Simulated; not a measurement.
# Run report: AlN, geometry relaxation

AlN (4 atoms in the cell), computed with DFT, PBE, plane-wave PAW, default files, scalar-relativistic, frozen cores, no spin polarisation.

The structure derives from an entry of the Crystallography Open Database. It belongs to a series of runs on one base structure; here: ions relaxed at fixed cell. Figures and captions count atoms from 1; the log counts them from 0 in places.

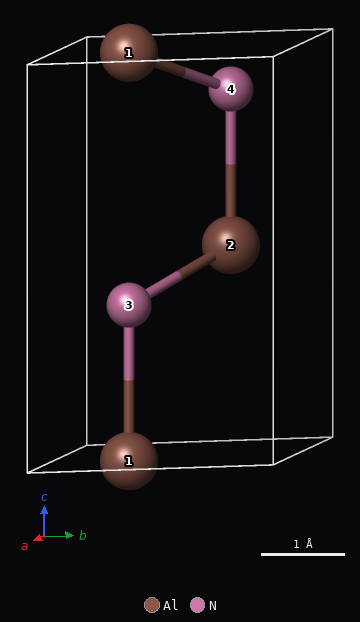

Figure 1. The starting structure (ball-and-stick view of the cell of the calculation, seen slightly off an axis; atoms are numbered from 1 in the order of the input).

Input file
```yaml
crystal:
  lattice:
    - [3.11, 0.0, 0.0]
    - [-1.555, 2.6933390058, 0.0]
    - [0.0, 0.0, 4.98]
  atoms:
    - { symbol: Al, position: [0.6666666667, 0.3333333333, 0.0] }
    - { symbol: Al, position: [0.3333333333, 0.6666666667, 0.5] }
    - { symbol: "N", position: [0.6666666667, 0.3333333333, 0.382] }
    - { symbol: "N", position: [0.3333333333, 0.6666666667, 0.882] }
kpoints:
  mp_grid: { grid: [12, 12, 7] }
scf:
  occupations: { method: fermi_dirac, width: 0.01 }
hamiltonian:
  xc: pbe
  pseudopotentials: { kind: paw, frozen_core: stored }
output:
  forces: true
  stress: true
  populations: true
  efg: { quadrupole_moments_barn: { Al: 0.1466, "N": 0.02044 } }
  write_density: true
  write_potential: true
  elf: true
  volumetric_format: npy
relax:
  f_tol: 0.02
  max_steps: 60
```

Hardware: 2 threads of Arm Neoverse N1, 54 GiB of memory available, shared host.

Launched with:
```bash
dft run input.yaml --threads 2 --pin off --max-ram 4096MiB --backend cpu --events-out ev --progress --plain --runs-dir out
```

Log
```
Warning: output.stress: scf.convergence.dr2_threshold = 1e-7 eV (the SCF's general default) is looser than the 4e-10 eV advised for a printed stress (1e-10 eV for each atom of the cell: 4). What an SCF threshold leaves in a stress goes as its square root, and in the free energy as the threshold itself, and one threshold admits the most on a small cell: of the crystals measured, under no hybrid functional and no lock of the moments, on runs that ended without the residual-converged pass, on stresses that held no estimate of that error, the worst erred by over 100 MPa in a component at 1e-7 eV an atom and by under 5 at 1e-10. Every solve of this run answers to scf.convergence.dr2_threshold, and the tensor of one is reported: a single SCF on the reported geometry and on this run's grids (its basis.xc_grid and basis.ecutrho_ratio typed), with scf.convergence.dr2_threshold at 4e-10 eV or tighter, prints it and tightens no other solve. Else set scf.convergence.dr2_threshold to 4e-10 eV or tighter. The threshold is an SCF's pass mark: one that does not reach it within its budget of iterations ends unconverged, or closes short of it on a stop that the run arms, and scf.convergence.dr2_threshold's page says what that costs each kind of run
Engine: dft, aarch64-unknown-linux-gnu
Pseudopotentials: kind: paw
Pseudopotential: Al, paw, valence charge 3, recommended cutoff 420 eV (normal), Al.paw
Pseudopotential: N, paw, valence charge 5, recommended cutoff 420 eV (normal), N.paw
Functional definition: PBE
  parameter kappa = 0.804
  parameter beta = 0.06672455060314922
  exchange = pbe_x(kappa = kappa, mu = beta*pi^2/3)
  correlation = pbe_c(beta = beta)
Crystal: 4 atoms, lattice volume = 41.714 Å³
Basis set: ecut = 420 eV, 809 PW (Γ), exchange–correlation on 48×48×72 points (8 copies of the dense FFT grid, shifted against one another)
Bands: 12, of which v1, the nominal top of the filled ones, is band 8 counted from 1 (7 counted from 0)
Symmetry: 12 space group operations
Space group: P63mc (ITA 186), of the structure as read, at distance tolerance 3.5e-5 Å
k-points: 76 of 1008 (time reversal used)
Non-local potential: Al, projectors of the file, l = 0: 2, l = 1: 2, l = 2: 1
Non-local potential: N, projectors of the file, l = 0: 2, l = 1: 2, l = 2: 1
PAW form: soft (Blöchl's): semilocal exchange-correlation on the pseudo side does not see the compensation charge
PAW one-centre angular grid: Al, 110 points (default); XC on 64 Gauss nodes
PAW one-centre angular grid: N, 110 points (default); XC on 64 Gauss nodes
Initial density: superposition of atomic densities (neutral atoms: chi_scale 0, normalization atom), corrected by the library's trained network
Initial wavefunctions: pseudopotential atomic-orbital guess
Functional: x = pbe(κ = 0.804, μ = 0.2195149727645171), c = pbe(β = 0.06672455060314922)
SCF iter   1: F=—  HF=-1848.496725 eV  |F-HF|=—  |Δ(HF+E_count)|=         —  Δρ=8.44e-4  dr2=1.51e-4  ethr=1.77e-3  ⟨swp⟩=6.4  Hψ=6288  notcnv=0
preconditioner: auto → none  [insulator: Δε(μ)=4.199 eV  Ē_g=13.143 eV  σ=0.010 eV  W_gap=1.00  n_scr=2 (ndim 8)  ℏωp=23.0 eV  f_vac=0.000  D(μ)=0.00/eV (n_scr^D=0)  ε∞_Penn≈4.1]
SCF iter   2: F=—  HF=-1848.496825 eV  |F-HF|=—  |Δ(HF+E_count)|=   9.99e-5  Δρ=4.00e-4  dr2=2.05e-5  ethr=9.42e-7  ⟨swp⟩=2.4  Hψ=2368  notcnv=0
iter 3 did not close the SCF: its close was put off for the readings that it lacked (scf_convergence_deferred on its scf_iter line)
SCF iter   3: F=-1848.496907 eV  HF=-1848.496904 eV  |F-HF|=2.69e-6  |Δ(HF+E_count)|=   7.91e-5  Δρ=7.95e-5  dr2=1.08e-6  ethr=1.28e-7  ⟨swp⟩=2.4  Hψ=1526  notcnv=0
iter 4 did not close the SCF: its close was put off for the readings that it lacked (scf_convergence_deferred on its scf_iter line)
SCF iter   4: F=-1848.496907 eV  HF=-1848.496907 eV  |F-HF|=1.32e-8  |Δ(HF+E_count)|=   3.02e-6  Δρ=8.97e-6  dr2=1.48e-8  ethr=6.77e-9  ⟨swp⟩=2.0  Hψ=1500  notcnv=0
iter 5 did not close the SCF: its close was put off for the readings that it lacked (scf_convergence_deferred on its scf_iter line)
SCF iter   5: F=-1848.496907 eV  HF=-1848.496907 eV  |F-HF|=1.37e-10  |Δ(HF+E_count)|=   1.53e-8  Δρ=1.42e-6  dr2=3.95e-10  ethr=9.25e-11  ⟨swp⟩=2.3  Hψ=1456  notcnv=0
SCF iter   6: F=-1848.496907 eV  HF=-1848.496907 eV  |F-HF|=9.78e-12  |Δ(HF+E_count)|=  3.41e-12  Δρ=2.10e-7  dr2=7.93e-12  ethr=2.47e-12  ⟨swp⟩=3.9  Hψ=4258  notcnv=0
SCF 1 converged in 6 iterations: F = -1848.496907 eV  dr2 = 7.93e-12
  greatest PAW one-centre occupation: 0.788 electrons in one spin orbital (limit 2), on the N atom at site 3 (counted from 0), in its partial waves of l = 0
relax step   1: F+E_penalty+E_count = -1848.49690710 eV  Δ(F+E_penalty+E_count) = +0.000e0 eV  max|allowed force component| = 7.937e-3 eV/Å  Δτ_max = 0.0000 Å  (6 SCF iters, dr2 threshold 1.00e-5 eV, accepted)
Initial density: handed on by an earlier stage of this run
Initial wavefunctions: those handed on with the density
iter 1 solved again at ethr=3.30e-11 eV; its pass at ethr=3.10e-3 eV (dr2=5.28e-9 eV) is discarded
SCF iter   1: F=—  HF=-1848.497104 eV  |F-HF|=—  |Δ(HF+E_count)|=         —  Δρ=6.75e-6  dr2=6.44e-9  ethr=3.30e-11  ⟨swp⟩=2.3  Hψ=4272  notcnv=0
preconditioner: auto → none  [insulator: Δε(μ)=4.203 eV  Ē_g=13.145 eV  σ=0.010 eV  W_gap=1.00  n_scr=2 (ndim 8)  ℏωp=23.0 eV  f_vac=0.000  D(μ)=0.00/eV (n_scr^D=0)  ε∞_Penn≈4.1]
SCF iter   2: F=—  HF=-1848.496907 eV  |F-HF|=—  |Δ(HF+E_count)|=   1.97e-4  Δρ=3.51e-6  dr2=2.15e-9  ethr=3.30e-11  ⟨swp⟩=4.4  Hψ=4977  notcnv=0
iter 3 did not close the SCF: its close was put off for the readings that it lacked (scf_convergence_deferred on its scf_iter line)
SCF iter   3: F=-1848.496907 eV  HF=-1848.496907 eV  |F-HF|=2.91e-10  |Δ(HF+E_count)|=  2.75e-10  Δρ=2.30e-6  dr2=8.32e-10  ethr=1.34e-11  ⟨swp⟩=1.0  Hψ=912  notcnv=0
iter 4 did not close the SCF: its close was put off for the readings that it lacked (scf_convergence_deferred on its scf_iter line)
SCF iter   4: F=-1848.496907 eV  HF=-1848.496907 eV  |F-HF|=1.42e-10  |Δ(HF+E_count)|=  2.12e-10  Δρ=1.39e-6  dr2=2.80e-10  ethr=5.20e-12  ⟨swp⟩=1.0  Hψ=912  notcnv=0
iter 5 did not close the SCF: its close was put off for the readings that it lacked (scf_convergence_deferred on its scf_iter line)
SCF iter   5: F=-1848.496907 eV  HF=-1848.496907 eV  |F-HF|=3.84e-11  |Δ(HF+E_count)|=  1.23e-10  Δρ=7.19e-7  dr2=7.38e-11  ethr=1.75e-12  ⟨swp⟩=1.0  Hψ=912  notcnv=0
SCF iter   6: F=-1848.496907 eV  HF=-1848.496907 eV  |F-HF|=1.11e-11  |Δ(HF+E_count)|=  3.30e-11  Δρ=3.86e-7  dr2=2.11e-11  ethr=1.00e-12  ⟨swp⟩=3.8  Hψ=3444  notcnv=0
SCF 2 converged in 6 iterations: F = -1848.496907 eV  dr2 = 2.11e-11
relax step   2: F+E_penalty+E_count = -1848.49690710 eV  Δ(F+E_penalty+E_count) = +6.821e-13 eV  max|allowed force component| = 7.937e-3 eV/Å  Δτ_max = 0.0000 Å  (6 SCF iters, accepted)
```

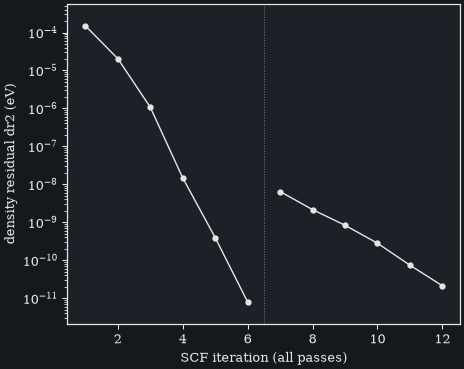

Figure 2. Convergence of the self-consistent field: density residual dr2 against the SCF iteration. The dotted lines part the SCF passes of the relaxation: geometry steps, rejected trials and re-solves on a re-selected basis. The passes take 6 and 6 iterations.

```
NSCF: frozen V_eff on 76 k-points
the band table was solved once a step of the walk had ended and its energy, with any forces and stress, was formed, with the checks that follow a solve (5596 applications of the Hamiltonian). They found nothing against the state; the energy, forces and stress were not computed again (output.eigenvalues in the input reference)
SCF converged after 6 iterations
Free energy (F): -1848.496907 eV
Harris-Foulkes:  -1848.496907 eV  (|F-HF|=1.11e-11)
Internal energy: -1848.496907 eV  (E = F + TS)
E sigma→0 (E₀):  -1848.496907 eV
Fermi energy:    9.274136 eV
--- Per-component energies (eV) ---
  E_band       = 30.667836
  E_kinetic    = 319.136371
  E_local      = -447.856878  (includes V_loc(G=0)·N_el)
  E_nonlocal   = 110.878255
  E_hartree    = 155.565639
  E_xc         = -203.779979
  E_vxc        = -216.065458  (∫ρ·V_xc dr)
  E_paw        = -1190.348711  (= ΣΔE_a)
  E_vpaw       = -46.555923  (= ΣTr[D̂ρ^β])
  E_aug_tail   = 0.000194  (compensation charges beyond the density's cutoff)
  E_ewald      = -592.091798
  E_smearing   = -0.000000  (= −TS)
  E_closure    = 0.000000  (closes the sum)
  Σ components = -1848.496907   (vs F -1848.496907, Δ=0.00e0)
--- Forces (eV/Å), atoms counted from 1 ---
  atom   1  Al     0.00000000     0.00000000     0.00792691
  atom   2  Al     0.00000000    -0.00000000     0.00792691
  atom   3  N      0.00000000     0.00000000    -0.00794644
  atom   4  N      0.00000000     0.00000000    -0.00794644
  max |Σ_I F_I| component: 3.91e-5 eV/Å
--- Stress (GPa, compression-positive) ---
        4.177054      -0.000000       0.000000
        0.000000       4.177054       0.000000
        0.000000       0.000000       4.033128
  P = ⅓ Tr σ = 4.1291 GPa (41.291 kbar)
--- PAW observables at the nuclei: V_zz in 10²¹ V/m², potentials from the cell's mean, atoms counted from 1 ---
  atom   1  Al V_zz =    +0.477886   η = 0.0000   by run symmetry: allowed   C_q = +1.6940 MHz
            electrostatic potential = -1231.338514 V   contact ρ = none
  atom   2  Al V_zz =    +0.477886   η = 0.0000   by run symmetry: allowed   C_q = +1.6940 MHz
            electrostatic potential = -1231.338514 V   contact ρ = none
  atom   3  N  V_zz =    -0.003129   η = 0.0000   by run symmetry: allowed   C_q = -0.0015 MHz
            electrostatic potential = -516.708777 V   contact ρ = none
  atom   4  N  V_zz =    -0.003129   η = 0.0000   by run symmetry: allowed   C_q = -0.0015 MHz
            electrostatic potential = -516.708777 V   contact ρ = none
--- Band table (eV; the first three rows and the last of 76) ---
  k-point 0: bands = ["-8.0168", "-5.8718", "1.1786", "6.3013", "6.3013", "6.9492", "6.9492", "7.1719", "11.3752", "13.8433", "17.7902", "18.3345"]
  k-point 1: bands = ["-7.9386", "-6.0264", "1.4535", "6.3319", "6.3319", "6.7146", "6.9151", "6.9151", "11.7535", "13.8945", "17.6571", "18.3073"]
  k-point 2: bands = ["-7.7095", "-6.4152", "2.1968", "5.6764", "6.4174", "6.4174", "6.8212", "6.8212", "12.5499", "13.9733", "17.3945", "18.3168"]
  k-point 75: bands = ["-5.4765", "-5.4765", "2.3688", "2.3688", "3.0694", "3.5647", "6.3120", "6.3120", "14.1886", "14.9151", "15.0782", "15.0782"]
--- Relaxed structure (2 steps of the walk, 2 accepted, 0 SCFs on fresh bases) ---
  F+E_penalty+E_count = -1848.49690710 eV   max|allowed force component| = 7.937e-3 eV/Å
  atoms:
    - { symbol: Al, position: [0.6666666666666666, 0.3333333333333333, 0.0] }
    - { symbol: Al, position: [0.3333333333333333, 0.6666666666666666, 0.49999999999999994] }
    - { symbol: N, position: [0.6666666666666666, 0.3333333333333333, 0.382] }
    - { symbol: N, position: [0.3333333333333333, 0.6666666666666666, 0.8819999999999999] }
--- Löwdin populations: 4 sites ---
  site symbol       q [e]
     0     Al      1.9011
     1     Al      1.9011
     2      N      6.0349
     3      N      6.0349
  spilling = 0.008000 (of n_electrons = 16.000000)
```

File populations.tsv
```
# site	symbol	l	j	q
# orbitals = lowdin
# n_electrons = 16.000000
# spilling = 0.008000
0	Al	0_3S	-	0.556209
0	Al	1_3P	-	1.344884
1	Al	0_3S	-	0.556209
1	Al	1_3P	-	1.344884
2	N	0_2S	-	1.397582
2	N	1_2P	-	4.637326
3	N	0_2S	-	1.397582
3	N	1_2P	-	4.637326
```

Trajectory as extended XYZ (Å, eV, eV/Å), 2 frames, from step=1 to step=2
```
4
Lattice="3.1100 0.0000 0.0000 -1.5550 2.6933 0.0000 0.0000 0.0000 4.9800" Properties=species:S:1:pos:R:3:forces:R:3 step=1 energy=-1848.49691
Al    1.5550    0.8978    0.0000    0.0000   0.0000   0.0079
Al    0.0000    1.7956    2.4900    0.0000   0.0000   0.0079
N     1.5550    0.8978    1.9024    0.0000   0.0000  -0.0079
N     0.0000    1.7956    4.3924    0.0000   0.0000  -0.0079
4
Lattice="3.1100 0.0000 0.0000 -1.5550 2.6933 0.0000 0.0000 0.0000 4.9800" Properties=species:S:1:pos:R:3:forces:R:3 step=2 energy=-1848.49691
Al    1.5550    0.8978    0.0000    0.0000   0.0000   0.0079
Al    0.0000    1.7956    2.4900    0.0000   0.0000   0.0079
N     1.5550    0.8978    1.9024    0.0000   0.0000  -0.0079
N     0.0000    1.7956    4.3924    0.0000   0.0000  -0.0079
```

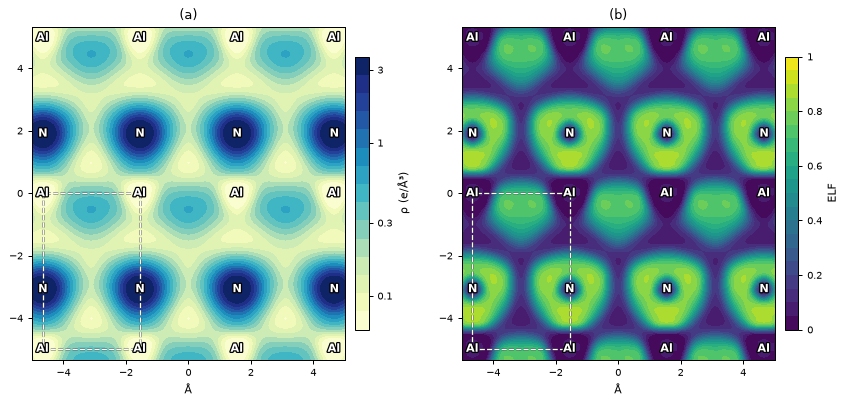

Figure 3. (a) valence electron density; (b) ELF on the (100) plane of the conventional cell. Atoms in the plane: Al and N. Al–N (1.90 Å): ρ at the midpoint is about 0.67 e/Å³; the ELF is about 0.90 at the midpoint. Away from the nuclei the density in this plane falls to 0.08 e/Å³ at its lowest. Core electrons are frozen (PAW), so the fields are smoothed inside the atomic spheres.

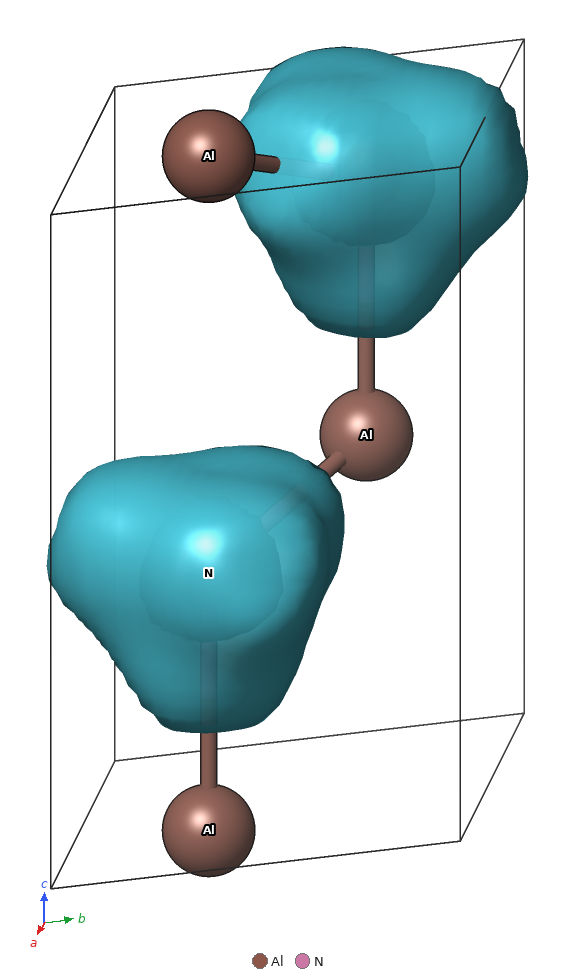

Figure 4. Isosurface of the ELF at 0.75 (cyan), seen at an oblique angle. Only the valence region is drawn (cores and ρ < 0.01 e/Å³ removed). Sticks mark near contacts. The outline is the cell set on symmetry axes. Profiles from the grid: Al–N (1.89 Å): the ELF peaks at about 0.90 between the atoms, which marks a polar covalent bond.

Key numbers

- outcome: converged
- space group (tolerance 0.01 Å): P6₃mc (186)
- electrons treated: 16
- free energy: −1848.4969 eV
- Fermi energy: 9.274 eV
- gap on the k-point mesh: 4.20 eV
- pressure: 4.13 GPa
- final volume: 41.71 Å³
- field gradient V_zz (10²¹ V/m²): Al 0.48, Al 0.48, N −0.0031, N −0.0031
- largest force (length of the vector) at the end, held atoms and coordinates included: 0.008 eV/Å
- final cell: a = 3.110 Å, b = 3.110 Å, c = 4.980 Å, α = 90.00°, β = 90.00°, γ = 120.00°
- wall time: 8 s (CPU time 15 s)
- peak memory: 0.35 GiB

Warnings of the run: the SCF threshold is looser than advised for the printed stress.
